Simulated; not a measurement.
# Which axis? Three views of Rb₃Sb₂Br₉

Rb₃Sb₂Br₉ (space group P3̄m1, No. 164), a = 7.759 Å and c = 9.594 Å. This is the relaxed structure, by PBEsol.

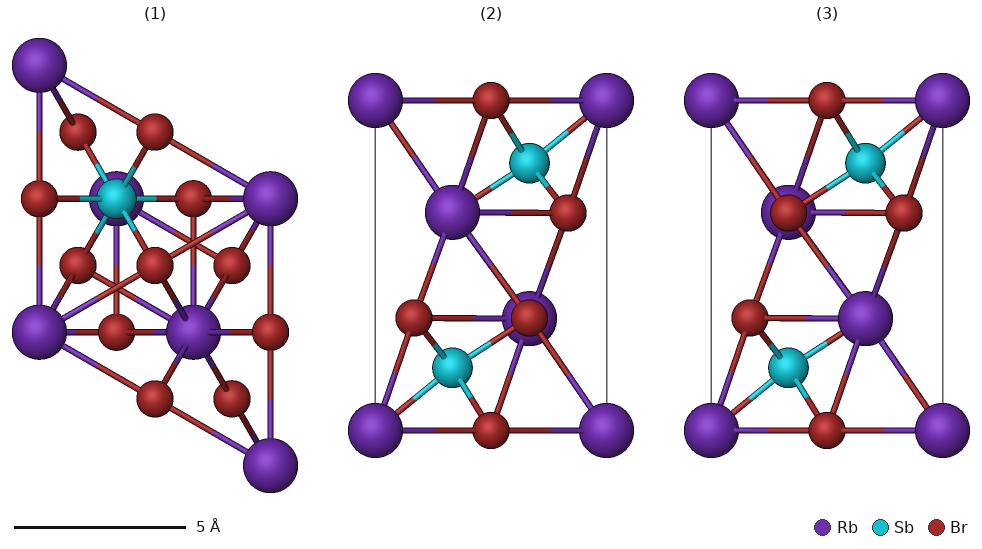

**Which panel looks down c?** Panel (1). Down c the outline of a hexagonal cell is a rhombus with angles of 60° and 120°, 7.76 Å on a side. The other two show rectangles of 6.72 by 9.59 Å, since a and b make an angle of 120° and so one of them is seen foreshortened.

Atoms that lie behind one another merge in such a view: the 28 balls drawn show at 12 places down a, 12 places down b and 17 places down c.

The run says nothing on whether this crystal structure is the stable one.

Measured cost: 43 s on 4 threads of Arm Neoverse V2, shared host (cell relaxation, PBEsol, Rb3Sb2Br9, 14 atoms, k-mesh 4×4×3, cutoff 420 eV).
